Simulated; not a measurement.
# Geometry relaxation of HCl

System: HCl.
Method: RKS PBE0-D4/def2-TZVP.

Figures and captions count atoms from 1; the log counts them from 0 in places.

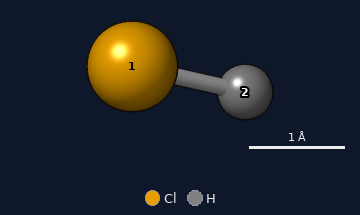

The structure as given in the input (ball-and-stick view, seen at a tilt; atoms are numbered from 1 in the order of the input). Bond lengths as drawn: Cl–H 1.41 Å.

### Summary

```csv
quantity,value
outcome,converged
total energy,−12535.3211 eV
mean-field energy,−12535.3165 eV
dispersion energy,−0.0046 eV
SCF solution under orbital rotations,stable
largest force (length of the vector) at the end,0.001 eV/Å
dipole moment,1.26 D
hardware,"4 threads of Arm Neoverse V1, 23 GiB of memory available, shared host"
wall time,0.85 s (CPU time 2.3 s)
peak memory,0.48 GiB
```

### Input
```yaml
crystal:
  periodic: [false, false, false]
  atoms:
    - {symbol: Cl, position_ang: [0.121095, -0.285410, -2.739341]}
    - {symbol: H, position_ang: [-0.116117, 0.190203, -1.434773]}
basis:
  gaussian: {orbitals: def2-TZVP}
hamiltonian: {xc: pbe0, dispersion: d4}
relax: {f_tol: 0.005, max_steps: 200}
```

Run as:
```bash
dft run in.yaml --threads 4 --pin off --events-out ev --progress --plain --max-ram 9574MiB
```

### Output
```
Functional definition: PBE0
  name "PBE0"
  cite "Adamo & Barone, J. Chem. Phys. 110, 6158 (1999) doi:10.1063/1.478522"
  cite "Perdew, Burke & Ernzerhof, Phys. Rev. Lett. 77, 3865 (1996) doi:10.1103/PhysRevLett.77.3865"
  parent pbe
  parameter a = 0.25
  parameter kappa = 0.804
  parameter beta = 0.06672455060314922
  exchange = (1 - a)*pbe_x(kappa = kappa, mu = beta*pi^2/3) + a*exact_x
  correlation = pbe_c(beta = beta)
312 factors; their error is unknown
mean field evaluation 1: about -12534.7995 eV, gradient 9.7e0 eV
mean field evaluation 2: about -12534.8372 eV, gradient 1.0e1 eV
mean field evaluation 4: about -12535.0600 eV, gradient 2.7e-1 eV
mean field evaluation 8: about -12535.0990 eV, gradient 8.8e-4 eV
mean field -12535.09895403 eV, -460.6563899655 hartree, gradient 4.6e-5 eV, S^2 0.000000; 0 other end points of the search recorded, 0 dependent functions left out
the calculation of the forces begins
reference -12535.09897014 eV, -460.6563905575 hartree; 9, 9 occupied and 34, 34 virtual orbitals, 312 factors
relax step   1: F+E_penalty+E_count = -12535.10362206 eV  Δ(F+E_penalty+E_count) = +0.000e0 eV  max|allowed force component| = 2.764e0 eV/Å  Δτ_max = 0.0000 Å  (21 SCF iters, accepted)
these checks for a lower state are left out or cut short: starts, cluster_reference, orbital_swaps, neighbouring_geometries, increment
312 factors; their error is unknown
mean field evaluation 16: about -12535.2918 eV, gradient 1.9e-5 eV
mean field -12535.29180249 eV, -460.6634770154 hartree, gradient 9.8e-6 eV, S^2 0.000000; 0 other end points of the search recorded, 0 dependent functions left out
the calculation of the forces begins
reference -12535.29181805 eV, -460.6634775874 hartree; 9, 9 occupied and 34, 34 virtual orbitals, 312 factors
relax step   2: F+E_penalty+E_count = -12535.29641121 eV  Δ(F+E_penalty+E_count) = -1.928e-1 eV  max|allowed force component| = 1.087e0 eV/Å  Δτ_max = 0.0447 Å  (23 SCF iters, accepted)
these checks for a lower state are left out or cut short: starts, cluster_reference, orbital_swaps, neighbouring_geometries, increment
312 factors; their error is unknown
mean field -12535.31568116 eV, -460.6643545403 hartree, gradient 9.4e-6 eV, S^2 0.000000; 0 other end points of the search recorded, 0 dependent functions left out
the calculation of the forces begins
reference -12535.31569654 eV, -460.6643551055 hartree; 9, 9 occupied and 34, 34 virtual orbitals, 312 factors
relax step   3: F+E_penalty+E_count = -12535.32026454 eV  Δ(F+E_penalty+E_count) = -2.385e-2 eV  max|allowed force component| = 2.044e-1 eV/Å  Δτ_max = 0.0167 Å  (25 SCF iters, accepted)
these checks for a lower state are left out or cut short: starts, cluster_reference, orbital_swaps, neighbouring_geometries, increment
312 factors; their error is unknown
mean field evaluation 32: about -12535.3164 eV, gradient 9.5e-6 eV
mean field -12535.31644917 eV, -460.6643827644 hartree, gradient 9.9e-6 eV, S^2 0.000000; 0 other end points of the search recorded, 0 dependent functions left out
the calculation of the forces begins
reference -12535.31646452 eV, -460.6643833284 hartree; 9, 9 occupied and 34, 34 virtual orbitals, 312 factors
relax step   4: F+E_penalty+E_count = -12535.32102766 eV  Δ(F+E_penalty+E_count) = -7.631e-4 eV  max|allowed force component| = 2.189e-2 eV/Å  Δτ_max = 0.0031 Å  (25 SCF iters, accepted)
these checks for a lower state are left out or cut short: starts, cluster_reference, orbital_swaps, neighbouring_geometries, increment
312 factors; their error is unknown
mean field -12535.31645837 eV, -460.6643831024 hartree, gradient 4.4e-5 eV, S^2 0.000000; 0 other end points of the search recorded, 0 dependent functions left out
the calculation of the forces begins
reference -12535.31647371 eV, -460.6643836663 hartree; 9, 9 occupied and 34, 34 virtual orbitals, 312 factors
relax step   5: F+E_penalty+E_count = -12535.32103630 eV  Δ(F+E_penalty+E_count) = -8.640e-6 eV  max|allowed force component| = 8.733e-4 eV/Å  Δτ_max = 0.0004 Å  (16 SCF iters, accepted)
```

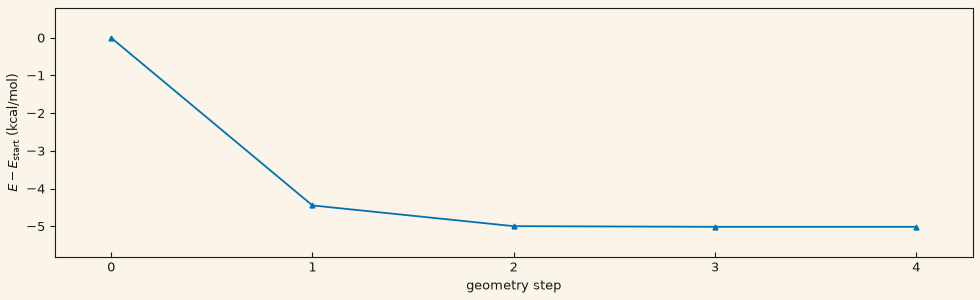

Progress of the relaxation, step by step (the first geometry is step 0 here and step 1 in the log).

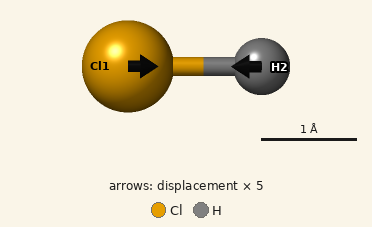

The starting structure with the displacements as black arrows, magnified 5 times (ball-and-stick view, seen on its broad side). The two geometries are laid on each other by the best rigid fit. Over 4 geometry steps the energy falls by 5.01 kcal/mol. The largest force component goes from 2.8 to 0.00087 eV/Å. The largest moves after the best rigid fit, 0.065 Å, are those of Cl1 and H2. By element the largest moves are H 0.065 Å, Cl 0.065 Å. Distances before and after: Cl1–H2 1.409 → 1.279 Å. (Atoms are counted from 1 in the order of the input.)

```
312 factors; their error is unknown
mean field -12535.31645837 eV, -460.6643831024 hartree, gradient 4.4e-5 eV, S^2 0.000000; 1 other end points of the search recorded, 0 dependent functions left out
the calculation of the forces begins
reference -12535.31647371 eV, -460.6643836663 hartree; 9, 9 occupied and 34, 34 virtual orbitals, 312 factors
Total energy: -12535.32105165 eV, -460.6645519022 hartree
Atom 0 at     0.110168    -0.263501    -2.679247 Å, force    -0.000159     0.000318     0.000873 eV/Å
Atom 1 at    -0.105190     0.168294    -1.494867 Å, force     0.000159    -0.000318    -0.000873 eV/Å
Dipole moment:    -0.044224     0.088669     0.243211 e Å
```

### Trajectory as extended XYZ (Å, eV, eV/Å), 5 frames, from step=1 to step=5
```
2
Properties=species:S:1:pos:R:3:forces:R:3 step=1 energy=-12535.10362
Cl    0.1211   -0.2854   -2.7393   -0.5026   1.0077   2.7641
H    -0.1161    0.1902   -1.4348    0.5026  -1.0077  -2.7641
2
Properties=species:S:1:pos:R:3:forces:R:3 step=2 energy=-12535.29641
Cl    0.1136   -0.2703   -2.6980   -0.1977   0.3964   1.0872
H    -0.1086    0.1751   -1.4762    0.1977  -0.3964  -1.0872
2
Properties=species:S:1:pos:R:3:forces:R:3 step=3 energy=-12535.32027
Cl    0.1108   -0.2647   -2.6825   -0.0372   0.0745   0.2044
H    -0.1058    0.1695   -1.4917    0.0372  -0.0745  -0.2044
2
Properties=species:S:1:pos:R:3:forces:R:3 step=4 energy=-12535.32103
Cl    0.1102   -0.2636   -2.6796   -0.0040   0.0080   0.0219
H    -0.1052    0.1684   -1.4945    0.0040  -0.0080  -0.0219
2
Properties=species:S:1:pos:R:3:forces:R:3 step=5 energy=-12535.32104
Cl    0.1102   -0.2635   -2.6792   -0.0002   0.0003   0.0009
H    -0.1052    0.1683   -1.4949    0.0002  -0.0003  -0.0009
```

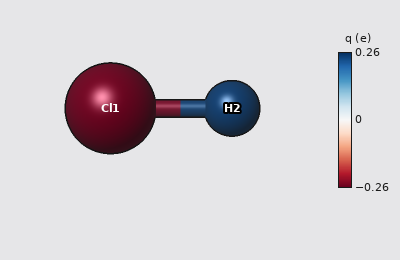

Mulliken charges, as the colour of each atom (ball-and-stick view, seen at a tilt; atoms are numbered from 1 in the order of the input; Mulliken charges depend strongly on the basis). By element: Cl −0.25 and H +0.25 e.
